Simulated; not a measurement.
Geometry relaxation, with input and output: Al₄Ga₄SiP₇ (part 1 of 3)

- system: Al₄Ga₄SiP₇ (slab, 16 atoms in the cell)
- method: DFT PBE, scalar-relativistic, plane waves, PAW, spin-polarised

The structure derives from a Materials Project entry. The input holds or restrains some coordinates. Forces given for the steps count only the free coordinates. It belongs to a series of runs on one base structure; here: Si in place of P, atoms relaxed. Figures and captions count atoms from 1; the log counts them from 0 in places.

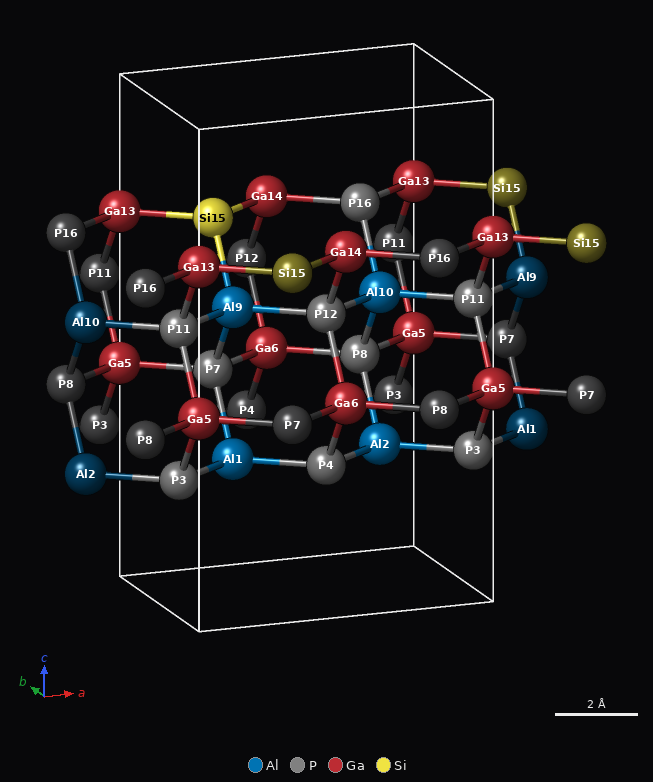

Figure 1. The structure as given in the input (ball-and-stick view of the cell of the calculation, with the vacuum cut short, seen slightly off an axis; neighbours outside the cell are drawn fainter; atoms are numbered from 1 in the order of the input). An atom can appear more than once, as a periodic image.

The input
```yaml
crystal:
  lattice:
    - [7.73098468, 0.0, 0.0]
    - [0.0, 5.45560781, 0.0]
    - [0.0, 0.0, 22.7982385279]
  atoms:
    - { symbol: Al, position: [0.25, 0.5, 0.3728358219] }
    - { symbol: Al, position: [0.75, 0.5, 0.3728358219] }
    - { symbol: P, position: [0.0, 0.2503912, 0.3728358219] }
    - { symbol: P, position: [0.5, 0.2503912, 0.3728358219] }
    - { symbol: Ga, position: [0.0, 0.0, 0.4576119372] }
    - { symbol: Ga, position: [0.5, 0.0, 0.4576119372] }
    - { symbol: P, position: [0.25, 0.7496088, 0.4576119372] }
    - { symbol: P, position: [0.75, 0.7496088, 0.4576119372] }
    - { symbol: Al, position: [0.25, 0.5, 0.5423880628] }
    - { symbol: Al, position: [0.75, 0.5, 0.5423880628] }
    - { symbol: P, position: [0.0, 0.2503912, 0.5423880628] }
    - { symbol: P, position: [0.5, 0.2503912, 0.5423880628] }
    - { symbol: Ga, position: [0.0, 0.0, 0.6271641781] }
    - { symbol: Ga, position: [0.5, 0.0, 0.6271641781] }
    - { symbol: Si, position: [0.25, 0.7496088, 0.6271641781], spin: 1.0 }
    - { symbol: P, position: [0.75, 0.7496088, 0.6271641781] }
basis:
  ecutwfc: 420.0
  fft_grid_basis: typed
kpoints:
  mp_grid: { grid: [4, 5, 1] }
hamiltonian:
  xc: pbe
  pseudopotentials: { kind: paw }
scf:
  occupations: { method: gaussian, width: 0.05 }
output:
  forces: true
  eigenvalues: true
  populations: true
efield:
  axis: 3
  dipole_correction: true
  ramp_width: 0.04
magnetization:
  spin_polarized: true
relax:
  adjacent_minimum: "off"
  f_tol: 0.04
  max_steps: 40
  constraints: [{ sites: [0, 1, 2, 3, 4, 5, 6, 7] }]
```

Command:
```bash
dft run input.yaml --threads 4 --pin off --max-ram 8847MiB --backend cpu --events-out ev --progress --plain --runs-dir out
```

Output
```
Engine: dft, aarch64-unknown-linux-gnu
Pseudopotentials: kind: paw
Pseudopotential: Al, paw, valence charge 3, recommended cutoff 420 eV (normal), Al.paw
Pseudopotential: P, paw, valence charge 5, recommended cutoff 420 eV (normal), P.paw
Pseudopotential: Ga, paw, valence charge 13, recommended cutoff 420 eV (normal), Ga.paw
Pseudopotential: Si, paw, valence charge 4, recommended cutoff 420 eV (normal), Si.paw
Functional definition: PBE
  parameter kappa = 0.804
  parameter beta = 0.06672455060314922
  exchange = pbe_x(kappa = kappa, mu = beta*pi^2/3)
  correlation = pbe_c(beta = beta)
Crystal: 16 atoms, lattice volume = 961.566 Å³
Basis set: ecut = 420 eV, 18775 PW (Γ), exchange–correlation on 108×80×320 points (8 copies of the dense FFT grid, shifted against one another)
Bands: 68, of which v1, the nominal top of the filled ones, is band 52 counted from 1 (51 counted from 0)
Symmetry: 2 space group operations
k-points: 9 of 20 (time reversal used)
Non-local potential: Al, projectors of the file, l = 0: 2, l = 1: 2, l = 2: 1
Non-local potential: P, projectors of the file, l = 0: 2, l = 1: 2, l = 2: 2
Non-local potential: Ga, projectors of the file, l = 0: 2, l = 1: 2, l = 2: 3, l = 3: 1
Non-local potential: Si, projectors of the file, l = 0: 2, l = 1: 2, l = 2: 2
PAW form: soft (Blöchl's): semilocal exchange-correlation on the pseudo side does not see the compensation charge
PAW one-centre angular grid: Al, 110 points (default); XC on 64 Gauss nodes
PAW one-centre angular grid: P, 110 points (default); XC on 64 Gauss nodes
PAW one-centre angular grid: Ga, 590 points (default); XC on 64 Gauss nodes
PAW one-centre angular grid: Si, 110 points (default); XC on 64 Gauss nodes
Initial density: superposition of atomic densities (neutral atoms: chi_scale 0, normalization atom)
Starting moments: Σ|m| = 1 μB on 1 of 16 sites
Initial wavefunctions: pseudopotential atomic-orbital guess
Functional: x = pbe(κ = 0.804, μ = 0.2195149727645171), c = pbe(β = 0.06672455060314922)
SCF iter   1: F=—  HF=-23211.965090 eV  |F-HF|=—  |Δ(HF+E_count)|=         —  Δρ=1.48e-2 (↑1.43e-2 ↓1.48e-2)  dr2=1.65e1  dr2_m=3.60e-2  M=1.000 μB ∫|m|=1.079 μB  β_m=0.30  ethr=3.10e-3  p=-0.000 e·Å  D=-2.01e-6 V/Å  ΔV_dip=0.00 eV  dr2_dipole=8.42e-6  V_vac-E_F(+/−)=6.23/6.23 eV  ⟨swp⟩=9.6  Hψ=6431  notcnv=0  defer=15
efield: sawtooth ramp at fractional position 0.9800 (placed from the atoms, in the widest stretch of the axis that holds none; the zero of the levels goes with the place), width 0.0400; the density the first Hamiltonian is built on has a dipole p = -0.000 e·Å; the dipole correction subtracts the counter field D = -2.01e-6 V/Å, which shifts the + side's vacuum level by +0.00 eV against the − side's; the planar-averaged density in the ramp window peaks in size at 4.8e-6 e/Å³
preconditioner: auto → Resta (q_TF=auto, 1.880 Å⁻¹)  ε∞=2.1  [insulator: Δε(μ)=0.296 eV  Ē_g=11.409 eV  σ=0.050 eV  W_gap=1.00  n_scr=110 (ndim 8)  ℏωp=12.2 eV  f_vac=0.561  D(μ)=0.00/eV (n_scr^D=0)  ε∞_Penn≈2.1  vacuum switching on, ρ_ref=9.4e-3 e/Å³]
spin=Collinear: Resta preconditioning applied to the charge; magnetization (m = ρ↑ − ρ↓) channel mixes plain (no charge-response kernel on spin).
SCF iter   2: F=—  HF=-23208.555263 eV  |F-HF|=—  |Δ(HF+E_count)|=    3.41e0  Δρ=9.10e-3 (↑8.72e-3 ↓9.10e-3)  dr2=4.38e0  dr2_m=2.05e-2  M=1.000 μB ∫|m|=1.080 μB  β_m=0.30  ethr=3.10e-3  p=0.001 e·Å  D=1.53e-4 V/Å  ΔV_dip=-0.00 eV  dr2_dipole=8.97e-3  V_vac-E_F(+/−)=5.42/5.43 eV  ⟨swp⟩=3.1  Hψ=2089  notcnv=0  defer=206  κ⁻¹=1.0e0(r=1)
SCF iter   3: F=—  HF=-23207.602639 eV  |F-HF|=—  |Δ(HF+E_count)|=   9.53e-1  Δρ=4.27e-3 (↑4.03e-3 ↓4.27e-3)  dr2=6.28e-1  dr2_m=1.20e-2  M=1.000 μB ∫|m|=1.085 μB  β_m=0.30  ethr=3.10e-3  p=-0.079 e·Å  D=-1.49e-2 V/Å  ΔV_dip=0.34 eV  dr2_dipole=2.64e-2  V_vac-E_F(+/−)=4.78/4.44 eV  ⟨swp⟩=3.2  Hψ=1659  notcnv=0  defer=206  κ⁻¹=5.6e-2(r=2)
SCF iter   4: F=—  HF=-23207.570555 eV  |F-HF|=—  |Δ(HF+E_count)|=   3.21e-2  Δρ=2.67e-3 (↑2.51e-3 ↓2.67e-3)  dr2=3.60e-1  dr2_m=7.25e-3  M=1.000 μB ∫|m|=1.088 μB  β_m=0.30  ethr=6.10e-4  p=0.021 e·Å  D=3.88e-3 V/Å  ΔV_dip=-0.09 eV  dr2_dipole=7.95e-2  V_vac-E_F(+/−)=4.60/4.69 eV  ⟨swp⟩=2.5  Hψ=1529  notcnv=0  defer=208  κ⁻¹=4.6e-2(r=3)
SCF iter   5: F=—  HF=-23207.553886 eV  |F-HF|=—  |Δ(HF+E_count)|=   1.67e-2  Δρ=1.37e-3 (↑1.36e-3 ↓1.37e-3)  dr2=5.45e-2  dr2_m=4.41e-3  M=1.000 μB ∫|m|=1.092 μB  β_m=0.30  ethr=3.50e-4  p=-0.048 e·Å  D=-9.04e-3 V/Å  ΔV_dip=0.21 eV  dr2_dipole=1.03e-3  V_vac-E_F(+/−)=4.56/4.35 eV  ⟨swp⟩=2.5  Hψ=1285  notcnv=0  defer=208  κ⁻¹=2.1e-3(r=4)
SCF iter   6: F=—  HF=-23207.564842 eV  |F-HF|=—  |Δ(HF+E_count)|=   1.10e-2  Δρ=7.58e-4 (↑7.58e-4 ↓6.56e-4)  dr2=1.81e-2  dr2_m=2.78e-3  M=1.000 μB ∫|m|=1.095 μB  β_m=0.30  ethr=5.30e-5  p=-0.036 e·Å  D=-6.80e-3 V/Å  ΔV_dip=0.16 eV  dr2_dipole=1.90e-4  V_vac-E_F(+/−)=4.41/4.26 eV  ⟨swp⟩=2.6  Hψ=2153  notcnv=0  defer=208  κ⁻¹=6.2e-4(r=5)
SCF iter   7: F=—  HF=-23207.566849 eV  |F-HF|=—  |Δ(HF+E_count)|=   2.01e-3  Δρ=5.05e-4 (↑5.05e-4 ↓4.46e-4)  dr2=2.43e-3  dr2_m=1.68e-3  M=1.000 μB ∫|m|=1.096 μB  β_m=1.20  ethr=1.75e-5  p=-0.038 e·Å  D=-7.09e-3 V/Å  ΔV_dip=0.16 eV  dr2_dipole=1.77e-6  V_vac-E_F(+/−)=4.45/4.29 eV  ⟨swp⟩=2.1  Hψ=1563  notcnv=0  defer=208
Mixer restart at iter 7: flushing history
spin-set hold released at iteration 7 (site moments contracting): the magnetisation degrees of freedom join the quasi-Newton model from the next iteration; the mixer history was flushed
SCF iter   8: F=—  HF=-23207.573458 eV  |F-HF|=—  |Δ(HF+E_count)|=   6.61e-3  Δρ=1.60e-4 (↑1.60e-4 ↓1.52e-4)  dr2=8.15e-4  dr2_m=3.85e-5  M=1.000 μB ∫|m|=1.106 μB  β_m=1.20  ethr=2.36e-6  p=-0.037 e·Å  D=-6.96e-3 V/Å  ΔV_dip=0.16 eV  dr2_dipole=5.45e-7  V_vac-E_F(+/−)=4.42/4.27 eV  ⟨swp⟩=3.0  Hψ=2071  notcnv=0  defer=208  κ⁻¹=1.0e0(r=1)
density mixer auto → broyden: gapped, with many states about μ (density of states about μ 0.45 of a free-electron gas's, 110 screened modes)
SCF iter   9: F=—  HF=-23207.573805 eV  |F-HF|=—  |Δ(HF+E_count)|=   3.47e-4  Δρ=9.88e-5 (↑9.72e-5 ↓9.88e-5)  dr2=3.61e-4  dr2_m=7.29e-7  M=1.000 μB ∫|m|=1.105 μB  β_m=1.20  ethr=7.91e-7  p=-0.036 e·Å  D=-6.86e-3 V/Å  ΔV_dip=0.16 eV  dr2_dipole=4.84e-7  V_vac-E_F(+/−)=4.42/4.26 eV  ⟨swp⟩=2.0  Hψ=1470  notcnv=0  defer=208  κ⁻¹=3.7e-2(r=2)
SCF iter  10: F=—  HF=-23207.574095 eV  |F-HF|=—  |Δ(HF+E_count)|=   2.90e-4  Δρ=3.52e-5 (↑3.42e-5 ↓3.52e-5)  dr2=4.96e-5  dr2_m=8.91e-7  M=1.000 μB ∫|m|=1.103 μB  β_m=1.20  ethr=3.50e-7  p=-0.035 e·Å  D=-6.67e-3 V/Å  ΔV_dip=0.15 eV  dr2_dipole=9.97e-7  V_vac-E_F(+/−)=4.41/4.26 eV  ⟨swp⟩=2.0  Hψ=1559  notcnv=0  defer=208  κ⁻¹=1.1e-2(r=3)
SCF iter  11: F=—  HF=-23207.574156 eV  |F-HF|=—  |Δ(HF+E_count)|=   6.18e-5  Δρ=1.23e-5 (↑1.15e-5 ↓1.23e-5)  dr2=1.19e-5  dr2_m=1.05e-7  M=1.000 μB ∫|m|=1.104 μB  β_m=1.20  ethr=3.88e-8  p=-0.036 e·Å  D=-6.76e-3 V/Å  ΔV_dip=0.15 eV  dr2_dipole=2.32e-6  V_vac-E_F(+/−)=4.41/4.25 eV  ⟨swp⟩=19.2  Hψ=8100  notcnv=0  κ⁻¹=1.0e-2(r=4)
SCF iter  12: F=-23207.574161 eV  HF=-23207.574161 eV  |F-HF|=1.58e-7  |Δ(HF+E_count)|=   5.01e-6  Δρ=8.23e-6 (↑7.94e-6 ↓8.23e-6)  dr2=3.33e-6  dr2_m=2.29e-8  M=1.000 μB ∫|m|=1.104 μB  ethr=1.16e-8  p=-0.035 e·Å  D=-6.67e-3 V/Å  ΔV_dip=0.15 eV  dr2_dipole=3.91e-7  V_vac-E_F(+/−)=4.41/4.26 eV  ⟨swp⟩=6.2  Hψ=3795  notcnv=0
SCF 1 converged in 12 iterations: F = -23207.574161 eV  dr2 = 3.33e-6
  greatest PAW one-centre occupation: 0.995 electrons in one spin orbital (limit 2), on the Ga atom at site 13 (counted from 0), in its partial waves of l = 2
relax step   1: F+E_penalty+E_count = -23207.57416123 eV  Δ(F+E_penalty+E_count) = +0.000e0 eV  max|allowed force component| = 1.416e0 eV/Å  Δτ_max = 0.0000 Å  (12 SCF iters, dr2 threshold 4.00e-5 eV, accepted)
Initial density: handed on by an earlier stage of this run
Starting moments: Σ|m| = 1 μB on 1 of 16 sites; this step starts from the density that it was given
Initial wavefunctions: those handed on with the density
iter 1 solved again at ethr=1.05e-4 eV; its pass at ethr=3.10e-3 eV (dr2=1.08e-1 eV) is discarded
```

The PBE relaxation behind this (16 atoms in its input) took 3.4 min (wall time) on 4 threads of Arm Neoverse V2, with a peak memory of 2.3 GiB. The host was shared with other jobs. The program was a development build.
